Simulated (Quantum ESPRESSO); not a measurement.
## Dielectric function and optical constants of BeS

Aim: the dielectric function of BeS, and the optical constants that follow from it. The cell comes from an older database entry, whose edges can differ from later determinations, mostly by under a per cent.

Program: Quantum ESPRESSO 7.5. Level of theory: DFT, PBE, plane waves with norm-conserving potentials (PseudoDojo), scalar-relativistic, independent-particle optical response without local fields and without the non-local commutator. Results are calculated unless marked as measured.

The database entry behind the starting cell differs from later determinations by our own check (0.1 to 0.3 % short, probably kX units), so it need not match the best structure at ambient conditions.

**1. Starting point**

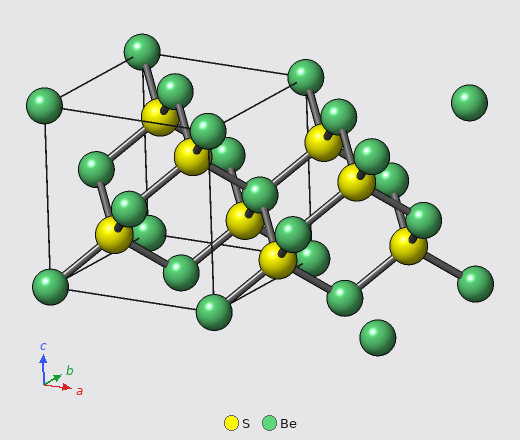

The cell as given, slightly off an axis (sulfur yellow, beryllium green). 2×1×1 cells are drawn. This picture shows the conventional cell, with its axes. Bonds to atoms that aren't drawn are left out. Some periodic images of atoms are drawn too.

**2. Ground state**

First the ground state: is it a metal or has it a gap?

This step: DFT, PBE, plane waves with norm-conserving potentials (PseudoDojo), scalar-relativistic, ground state (Quantum ESPRESSO 7.5).

The input, scf.in:

```
&control
  calculation = 'scf'
  prefix = 'x'
  outdir = './tmp'
  pseudo_dir = './'
  verbosity = 'high'
/
&system
  ibrav = 0
  nat = 2
  ntyp = 2
  ecutwfc = 90
  occupations = 'smearing'
  smearing = 'fd'
  degauss = 0.003675
  nbnd = 9
/
&electrons
  conv_thr = 1e-09
  electron_maxstep = 100
/
ATOMIC_SPECIES
  S 1.0 S.upf
  Be 1.0 Be.upf
CELL_PARAMETERS angstrom
  0.000000000000 2.425000000000 2.425000000000
  2.425000000000 0.000000000000 2.425000000000
  2.425000000000 2.425000000000 0.000000000000
ATOMIC_POSITIONS crystal
  S 0.750000000000 0.750000000000 0.750000000000
  Be 0.000000000000 0.000000000000 0.000000000000
K_POINTS automatic
  8 8 8 0 0 0
```

Launch:

```console
> mpirun -n 4 pw.x -nk 4 -in scf.in
```

What it wrote:

```text
for quantum simulation of materials; please cite

     using ibrav=0 with symmetry is DISCOURAGED, use correct ibrav instead

     G-vector sticks info
     --------------------
     sticks:   dense  smooth     PW     G-vecs:    dense   smooth      PW
     Sum        1039    1039    313                22219    22219    3695

     Using Slab Decomposition

     bravais-lattice index     =            0
     lattice parameter (alat)  =       6.4808  a.u.
     unit-cell volume          =     192.4695 (a.u.)^3
     number of atoms/cell      =            2
     number of atomic types    =            2
     number of electrons       =        10.00
     number of Kohn-Sham states=            9
     kinetic-energy cutoff     =      90.0000  Ry
     charge density cutoff     =     360.0000  Ry
     scf convergence threshold =      1.0E-09
     mixing beta               =       0.7000
     number of iterations used =            8  plain     mixing
     Exchange-correlation= PBE
                           (   1   4   3   4   0   0   0)

     celldm(1)=   6.480755  celldm(2)=   0.000000  celldm(3)=   0.000000
     celldm(4)=   0.000000  celldm(5)=   0.000000  celldm(6)=   0.000000

     crystal axes: (cart. coord. in units of alat)
               a(1) = (   0.000000   0.707107   0.707107 )
               a(2) = (   0.707107   0.000000   0.707107 )
               a(3) = (   0.707107   0.707107   0.000000 )

     reciprocal axes: (cart. coord. in units 2 pi/alat)
               b(1) = ( -0.707107  0.707107  0.707107 )
               b(2) = (  0.707107 -0.707107  0.707107 )
               b(3) = (  0.707107  0.707107 -0.707107 )

     ./S.upf
     Pseudo is Norm-conserving + core correction, Zval =  6.0
     Generated using ONCVPSP code by D. R. Hamann
     Using radial grid of 1146 points,  6 beta functions with:
                l(1) =   0
                l(2) =   0
                l(3) =   1
                l(4) =   1
                l(5) =   2
                l(6) =   2

     ./Be.upf
     Pseudo is Norm-conserving, Zval =  4.0
     Generated using ONCVPSP code by D. R. Hamann
     Using radial grid of 1358 points,  4 beta functions with:
                l(1) =   0
                l(2) =   0
                l(3) =   1
                l(4) =   1

     atomic species   valence    mass     pseudopotential
     S                 6.00     1.00000     S ( 1.00)
     Be                4.00     1.00000     Be( 1.00)

     24 Sym. Ops. (no inversion) found

                                    s                        frac. trans.

     [... symmetry matrices left out ...]
   Cartesian axes

     site n.     atom                  positions (alat units)
         1        S      tau(   1) = (   1.0606602   1.0606602   1.0606602  )
         2        Be     tau(   2) = (   0.0000000   0.0000000   0.0000000  )

   Crystallographic axes

     site n.     atom                  positions (cryst. coord.)
         1        S      tau(   1) = (  0.7500000  0.7500000  0.7500000  )
         2        Be     tau(   2) = (  0.0000000  0.0000000  0.0000000  )

     number of k points=    29  Fermi-Dirac smearing, width (Ry)=  0.0037
                       cart. coord. in units 2pi/alat
        k(    1) = (   0.0000000   0.0000000   0.0000000), wk =   0.0039062
        k(    2) = (   0.0883883   0.0883883  -0.0883883), wk =   0.0312500
        k(    3) = (   0.1767767   0.1767767  -0.1767767), wk =   0.0312500
        k(    4) = (   0.2651650   0.2651650  -0.2651650), wk =   0.0312500
        k(    5) = (  -0.3535534  -0.3535534   0.3535534), wk =   0.0156250
        k(    6) = (   0.1767767   0.0000000   0.0000000), wk =   0.0234375
        k(    7) = (   0.2651650   0.0883883  -0.0883883), wk =   0.0937500
        k(    8) = (   0.3535534   0.1767767  -0.1767767), wk =   0.0937500
        k(    9) = (  -0.2651650  -0.4419417   0.4419417), wk =   0.0937500
        k(   10) = (  -0.1767767  -0.3535534   0.3535534), wk =   0.0937500
        k(   11) = (  -0.0883883  -0.2651650   0.2651650), wk =   0.0937500
        k(   12) = (   0.0000000  -0.1767767   0.1767767), wk =   0.0468750
        k(   13) = (   0.3535534   0.0000000   0.0000000), wk =   0.0234375
        k(   14) = (   0.4419417   0.0883883  -0.0883883), wk =   0.0937500
        k(   15) = (  -0.1767767  -0.5303301   0.5303301), wk =   0.0937500
        k(   16) = (  -0.0883883  -0.4419417   0.4419417), wk =   0.0937500
[...]
cryst. coord.
[...]
k(   22) = (   0.1250000   0.2500000   0.3750000), wk =   0.0937500
        k(   23) = (   0.1250000   0.2500000  -0.5000000), wk =   0.1875000
        k(   24) = (   0.1250000   0.2500000  -0.3750000), wk =   0.0937500
        k(   25) = (   0.1250000   0.3750000  -0.5000000), wk =   0.0937500
        k(   26) = (   0.1250000   0.3750000  -0.3750000), wk =   0.1875000
        k(   27) = (   0.1250000   0.3750000  -0.2500000), wk =   0.0937500
        k(   28) = (   0.1250000  -0.5000000  -0.3750000), wk =   0.0468750
        k(   29) = (   0.2500000  -0.5000000  -0.2500000), wk =   0.0234375

     Dense  grid:    22219 G-vectors     FFT dimensions: (  40,  40,  40)

     Initial potential from superposition of free atoms

     starting charge       9.9998, renormalised to      10.0000
     Starting wfcs are    6 randomized atomic wfcs +    3 random wfcs

     Self-consistent Calculation

     iteration #  1     ecut=    90.00 Ry     beta= 0.70
     Davidson diagonalization with overlap

            56 MiB given to the printing process from OS
            20 MiB allocation reported by mallinfo(arena+hblkhd)
------------------
     ethr =  1.00E-02,  avg # of iterations =  5.1

     Threshold (ethr) on eigenvalues was too large:
     Diagonalizing with lowered threshold

     Davidson diagonalization with overlap

            56 MiB given to the printing process from OS
            22 MiB allocation reported by mallinfo(arena+hblkhd)
------------------
     ethr =  4.39E-04,  avg # of iterations =  1.4

     total energy              =     -50.13658868 Ry
     estimated scf accuracy    <       0.04417002 Ry

     iteration #  2     ecut=    90.00 Ry     beta= 0.70
     Davidson diagonalization with overlap

            64 MiB given to the printing process from OS
            26 MiB allocation reported by mallinfo(arena+hblkhd)
------------------
     ethr =  4.42E-04,  avg # of iterations =  1.3

     total energy              =     -50.13994929 Ry
     estimated scf accuracy    <       0.00233931 Ry

     iteration #  3     ecut=    90.00 Ry     beta= 0.70
     Davidson diagonalization with overlap

            64 MiB given to the printing process from OS
            27 MiB allocation reported by mallinfo(arena+hblkhd)
------------------
     ethr =  2.34E-05,  avg # of iterations =  4.5

     total energy              =     -50.14034997 Ry
     estimated scf accuracy    <       0.00025539 Ry

     iteration #  4     ecut=    90.00 Ry     beta= 0.70
     Davidson diagonalization with overlap

            64 MiB given to the printing process from OS
            27 MiB allocation reported by mallinfo(arena+hblkhd)
------------------
     ethr =  2.55E-06,  avg # of iterations =  2.4

     total energy              =     -50.14038671 Ry
     estimated scf accuracy    <       0.00000509 Ry

     iteration #  5     ecut=    90.00 Ry     beta= 0.70
     Davidson diagonalization with overlap

            64 MiB given to the printing process from OS
            28 MiB allocation reported by mallinfo(arena+hblkhd)
------------------
     ethr =  5.09E-08,  avg # of iterations =  2.1

     total energy              =     -50.14038824 Ry
     estimated scf accuracy    <       0.00000021 Ry

     iteration #  6     ecut=    90.00 Ry     beta= 0.70
     Davidson diagonalization with overlap

            64 MiB given to the printing process from OS
            29 MiB allocation reported by mallinfo(arena+hblkhd)
------------------
     ethr =  2.11E-09,  avg # of iterations =  2.3

     total energy              =     -50.14038835 Ry
     estimated scf accuracy    <       0.00000004 Ry

     iteration #  7     ecut=    90.00 Ry     beta= 0.70
     Davidson diagonalization with overlap

            64 MiB given to the printing process from OS
            30 MiB allocation reported by mallinfo(arena+hblkhd)
------------------
     ethr =  3.70E-10,  avg # of iterations =  2.0

     End of self-consistent calculation

          k = 0.0000 0.0000 0.0000 (  2733 PWs)   bands (ev):

   -93.4187  -8.1544   5.5346   5.5346   5.5346  11.1989  11.1989  11.1989
    11.4229

     occupation numbers
     1.0000   1.0000   1.0000   1.0000   1.0000   0.0000   0.0000   0.0000
     0.0000

          k = 0.0884 0.0884-0.0884 (  2755 PWs)   bands (ev):

   -93.4186  -7.9774   4.3355   5.3358   5.3358  11.1389  11.5536  11.5536
    12.6963

     occupation numbers
     1.0000   1.0000   1.0000   1.0000   1.0000   0.0000   0.0000   0.0000
     0.0000

          k = 0.1768 0.1768-0.1768 (  2776 PWs)   bands (ev):

   -93.4186  -7.4896   2.2337   4.9390   4.9390  11.0892  12.0951  12.0951
    14.8024

     occupation numbers
     1.0000   1.0000   1.0000   1.0000   1.0000   0.0000   0.0000   0.0000
     0.0000

          k = 0.2652 0.2652-0.2652 (  2797 PWs)   bands (ev):

   -93.4186  -6.8700   0.4746   4.6189   4.6189  11.0363  12.1592  12.1592
    16.3191

     occupation numbers
     1.0000   1.0000   1.0000   1.0000   1.0000   0.0000   0.0000   0.0000
     0.0000

          k =-0.3536-0.3536 0.3536 (  2788 PWs)   bands (ev):

   -93.4186  -6.5470  -0.2471   4.5021   4.5021  11.0126  12.0835  12.0835
    16.7521

     occupation numbers
     1.0000   1.0000   1.0000   1.0000   1.0000   0.0000   0.0000   0.0000
     0.0000

     [... further k points left out ...]

     the Fermi energy is     7.3300 ev

!    total energy              =     -50.14038836 Ry
     estimated scf accuracy    <          8.7E-11 Ry
     smearing contrib. (-TS)   =      -0.00000000 Ry
     internal energy E=F+TS    =     -50.14038836 Ry

     The total energy is F=E-TS. E is the sum of the following terms:
     one-electron contribution =     -16.22109503 Ry
     hartree contribution      =       7.57688967 Ry
     xc contribution           =     -11.28335520 Ry
     ewald contribution        =     -30.21282779 Ry

     convergence has been achieved in   7 iterations

     XML data file, charge density, pseudopotentials, collected wavefunctions

                                        0.00s GPU  (     232 calls)

=------------------------------------------------------------------------------=
   JOB DONE.
=------------------------------------------------------------------------------=
```

Wall time 3.3 s (4 MPI ranks of Arm Neoverse V1, shared host); peak memory 0.06 GiB; 13 s of CPU time.

Read-outs, printed or worked out from the files:

- total energy: -50.14 Ry
- gap on the k-mesh: 3.114 eV
- direct gap on the mesh: 5.664 eV

There is a gap, 3.11 eV on this mesh (points off the mesh can give less), so no carriers' term is needed.

(Continued in part 2 of 3.)

[Machine, clock, banner and «Message from routine» lines are left out of the logs.]

[Logs are printed without paths, hosts, clocks, repeated set-up lines and the standing remarks that a program may print on its own settings, such as how far it seeks lower states.]

[Hosts, paths, dates, database ids (printed as entryN), source tags and the programs' standing remarks are cut or masked in the printed files.]
